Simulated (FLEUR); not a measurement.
## Energy of Ta₃N along an even scaling of the cell

System: Ta₃N (P-3m1, 4 atoms in the cell).
Method: Kohn-Sham DFT of a periodic cell, PBE, all-electron, no spin polarisation (FLEUR MaX-R8.1 (later development tree)).

The 5 runs differ only in the geometry, by an even scaling of the cell at fixed fractional positions. The structure derives from a Materials Project entry.

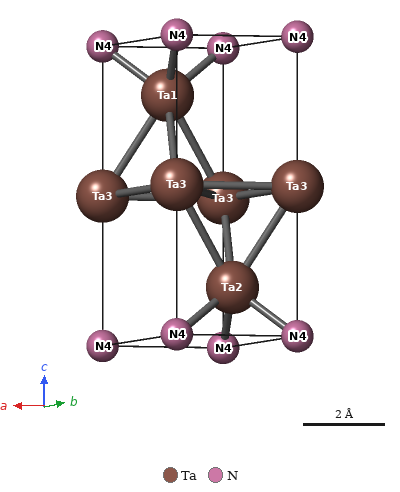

Figure 1. The structure of run 3 (ball-and-stick view of the cell of the calculation, seen at an oblique angle; atoms are numbered from 1 in the order of the input). An atom can appear more than once, as a periodic image.

**Input of run 3**
```
<?xml version="1.0" encoding="UTF-8" standalone="no"?>
<fleurInput fleurInputVersion="0.39">
   <comment>
      Ta3N                                                                                                
   </comment>
   <calculationSetup>
      <cutoffs Kmax="5.07" Gmax="15.7" GmaxXC="15.7" numbands="0"/>
      <scfLoop itmax="60" minDistance="0.00001" maxIterBroyd="15" imix="Anderson" alpha="0.05" precondParam="0.0" spinf="2.0" sdNocoIR="T"/>
      <coreElectrons ctail="T" frcor="F" kcrel="0" coretail_lmax="0"/>
      <xcFunctional name="pbe" relativisticCorrections="F"/>
      <magnetism jspins="1"/>
      <soc l_soc="F" theta="0.0" phi="0.0" spav="F"/>
      <expertModes spex="0" secvar="F"/>
      <geometryOptimization l_f="F" forcealpha="1.0" forcemix="BFGS" epsdisp="0.00001" epsforce="0.00001"/>
      <ldaU l_linMix="F" mixParam="0.05" spinf="1.0"/>
   </calculationSetup>
   <cell>
      <bzIntegration valenceElectrons="86.0" mode="hist" fermiSmearingEnergy="0.00183747">
         <kPointListSelection listName="default-1"/>
         <!-- k-points included here -->
         <xi:include xmlns:xi="http://www.w3.org/2001/XInclude" href="kpts.xml"> </xi:include>
      </bzIntegration>
      <!-- symmetry operations included here -->
      <xi:include xmlns:xi="http://www.w3.org/2001/XInclude" href="sym.xml"> </xi:include>
      <bulkLattice scale="1.0000000000">
         <bravaisMatrix>
            <row-1>    5.7300728855734242     0.0000000000000000     0.0000000000000000</row-1>
            <row-2>   -2.8650364428811983     4.9623886844695226     0.0000000000000000</row-2>
            <row-3>    0.0000000000000000     0.0000000000000000    14.2185582539694693</row-3>
         </bravaisMatrix>
      </bulkLattice>
   </cell>
   <atomSpecies>
      <species name="Tantalum (Ta)" element="Ta" atomicNumber="73">
         <mtSphere radius="2.29" gridPoints="781" logIncrement="0.017"/>
         <atomicCutoffs lmax="9" lnonsphr="9"/>
         <electronConfig flipSpins="F">
            <coreConfig>(1s1/2) (2s1/2) (2p1/2) (2p3/2) (3s1/2) (3p1/2) (3p3/2) (4s1/2) (3d3/2) (3d5/2) (4p1/2) (4p3/2) (4d3/2) (4d5/2)</coreConfig>
            <valenceConfig>(5s1/2) (5p1/2) (5p3/2) (6s1/2) (4f5/2) (4f7/2) (5d3/2) (5d5/2)</valenceConfig>
            <stateOccupation state="(5d3/2)" spinUp="0.600000" spinDown="0.600000"/>
            <stateOccupation state="(5d5/2)" spinUp="0.900000" spinDown="0.900000"/>
         </electronConfig>
         <energyParameters s="6" p="6" d="5" f="4"/>
         <lo type="SCLO" l="0" n="5" eDeriv="0"/>
         <lo type="SCLO" l="1" n="5" eDeriv="0"/>
         <lo type="SCLO" l="2" n="5" eDeriv="2"/>
         <lo type="SCLO" l="3" n="4" eDeriv="2"/>
      </species>
      <species name="Nitrogen (N)" element="N" atomicNumber="7">
         <mtSphere radius="1.42" gridPoints="483" logIncrement="0.022"/>
         <atomicCutoffs lmax="8" lnonsphr="8"/>
         <electronConfig flipSpins="F">
            <coreConfig>(1s1/2)</coreConfig>
            <valenceConfig>(2s1/2) (2p1/2) (2p3/2)</valenceConfig>
            <stateOccupation state="(2p1/2)" spinUp="0.500000" spinDown="0.500000"/>
            <stateOccupation state="(2p3/2)" spinUp="1.000000" spinDown="1.000000"/>
         </electronConfig>
         <energyParameters s="2" p="2" d="3" f="4"/>
         <lo type="SCLO" l="0" n="2" eDeriv="2"/>
         <lo type="SCLO" l="1" n="2" eDeriv="2"/>
         <lo type="SCLO" l="2" n="3" eDeriv="2"/>
      </species>
   </atomSpecies>
   <atomGroups>
      <atomGroup species="Tantalum (Ta)">
         <relPos label="                   1">-1.000/3.000 1.000/3.000 -.1739300000</relPos>
         <relPos label="                   2">1.000/3.000 -1.000/3.000 .1739300000</relPos>
         <force calculate="T" relaxXYZ="TTT"/>
      </atomGroup>
      <atomGroup species="Tantalum (Ta)">
         <relPos label="                   3">.0000000000 .0000000000 1.000/2.000</relPos>
         <force calculate="T" relaxXYZ="TTT"/>
      </atomGroup>
      <atomGroup species="Nitrogen (N)">
         <relPos label="                   4">.0000000000 .0000000000 .0000000000</relPos>
         <force calculate="T" relaxXYZ="TTT"/>
      </atomGroup>
   </atomGroups>
   <output dos="F" band="F" slice="F">
      <checks vchk="F" cdinf="F"/>
      <bandDOS minEnergy="-.5*Htr" maxEnergy="0.5*Htr" sigma="0.015" storeEVData="T"/>
      <vacuumDOS vacdos="F" integ="F" star="F" nstars="0" locx1="0.0" locy1="0.0" locx2="0.0" locy2="0.0" nstm="0" tworkf="0.0"/>
      <unfoldingBand unfoldBand="F" supercellX="1" supercellY="1" supercellZ="1"/>
      <plotting iplot="0" polar="F">
         <plot TwoD="T" vec1="  1.0  0.0  0.0" vec2="  0.0  1.0  0.0" vec3="  0.0  0.0  1.0" zero="  0.0  0.0  0.0" file="plot"/>
      </plotting>
      <chargeDensitySlicing numkpt="0" minEigenval="0.0" maxEigenval="0.0" nnne="0" pallst="F"/>
      <specialOutput eonly="F"/>
      <moessbauerParams electricFieldGradient="T" isomerShift="T" coreHyperfine="T" valenceHyperfine="T"/>
      <magneticCircularDichroism mcd="F" energyLo="-10.0" energyUp="0.0"/>
   </output>
  <!-- We include the file relax.xml here to enable relaxations (see documentation) -->
  <xi:include xmlns:xi="http://www.w3.org/2001/XInclude" href="relax.xml"> <xi:fallback/> </xi:include>
</fleurInput>
```

Command:
```bash
inpgen -f crystal.txt -profile fastHighL; fleur_MPI
```

Run 2 has the same physical settings and fractional positions; its lattice vectors (Å) are:
```
   2.991243    0.000000    0.000000
  -1.495621    2.590492    0.000000
   0.000000    0.000000    7.422447
```

**Results, with one run withheld**

```csv
run,volume per atom (Å³),"free energy per atom, from the lowest run given (meV)"
1,14.079,42.16
2,14.379,?
3,14.978,0.00
4,15.577,19.23
5,15.877,40.38
```

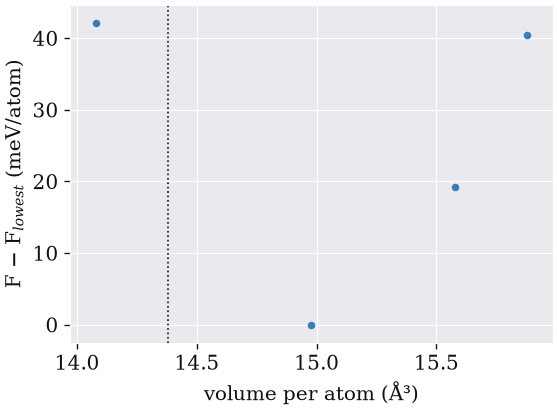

Figure 2. Free energy per atom of the runs given; the dotted line marks run 2.

Estimate the energy of run 2 from the others.

A quadratic polynomial in V^(−2/3) (the Birch–Murnaghan form), fitted to the 4 runs given, misses them by at most 0.03 meV per atom. With x = V^(−2/3) − 0.16368 Å⁻², it reads F = 1.2162 − 2189.6 x + 9.4774e+05 x² (meV per atom). At run 2 it gives 17.31 meV per atom, and the run itself gives 17.31. The fit has its minimum at 14.943 Å³ per atom, where V d²F/dV² gives 245 GPa. Cell shape and fractional positions are held, so this is the stiffness under even scaling; the relaxed bulk modulus wasn't computed.

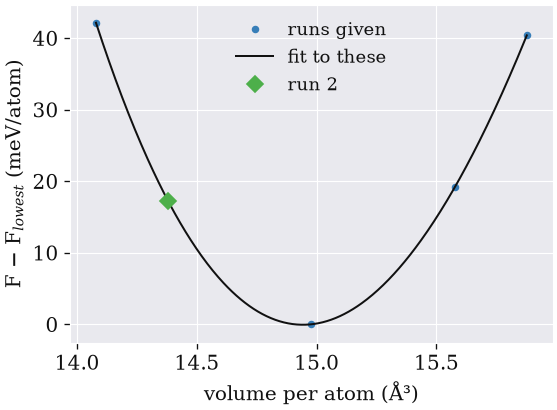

Figure 3. The fit and the withheld run.

**Output (run 2)**
```
Welcome to FLEUR        (www.flapw.de)
      MaX-Release 8.1          (www.max-centre.eu)

 ========== k-point set info ==========
 Selected k-point list: default-1
 k-point list type: mesh
 10 x 10 x 4
 Number of k points: 50

 ------------Calculation Setup---------------------------
 Number of MPI-tasks      :            1
 Number of PE/node        :            1
 Number of OMP-threads    :            1
 Most efficient MPI parallelization for:
           1           2           5          10          25          50
 Additional eigenvalue parallelization possible
 Number of basis functions:          982
 Approximate size of matrices (H+S) per k-point:         0.014 GB
 --------------------------------------------------------

 Iteration:     1   Distance:      20.34218701 me/bohr^3

 Iteration:     2   Distance:      16.76149158 me/bohr^3

 Iteration:     3   Distance:       9.51993131 me/bohr^3

 Iteration:     4   Distance:       6.95684035 me/bohr^3

 Iteration:     5   Distance:       4.76625897 me/bohr^3

 Iteration:     6   Distance:       1.90752169 me/bohr^3

 Iteration:     7   Distance:       1.12994951 me/bohr^3

 Iteration:     8   Distance:       0.75652419 me/bohr^3

 Iteration:     9   Distance:       0.21695841 me/bohr^3

 Iteration:    10   Distance:       0.15993737 me/bohr^3

 Iteration:    11   Distance:       0.03763724 me/bohr^3

 Iteration:    12   Distance:       0.04051966 me/bohr^3

 Iteration:    13   Distance:       0.01242442 me/bohr^3

 Iteration:    14   Distance:       0.00447233 me/bohr^3

 Iteration:    15   Distance:       0.00361414 me/bohr^3

 Iteration:    16   Distance:       0.00302238 me/bohr^3

 Iteration:    17   Distance:       0.00247514 me/bohr^3

 Iteration:    18   Distance:       0.00119630 me/bohr^3

 Iteration:    19   Distance:       0.00059141 me/bohr^3

 Iteration:    20   Distance:       0.00014017 me/bohr^3

 Iteration:    21   Distance:       0.00011063 me/bohr^3

 Iteration:    22   Distance:       0.00006190 me/bohr^3

 Iteration:    23   Distance:       0.00000620 me/bohr^3

 ********************************************************************
 Run finished successfully
 Stop message:
   all done
 ********************************************************************
```

Notes: Spin–orbit coupling is left out, which matters for Ta.

Time and hardware: 5 timed runs behind this (PBE equation of state; inputs of 4 atoms) took 7.6 to 9.6 min of wall time each (median 8.6 min), on one thread of Arm Neoverse V2. The hosts were shared, so the times are rough.
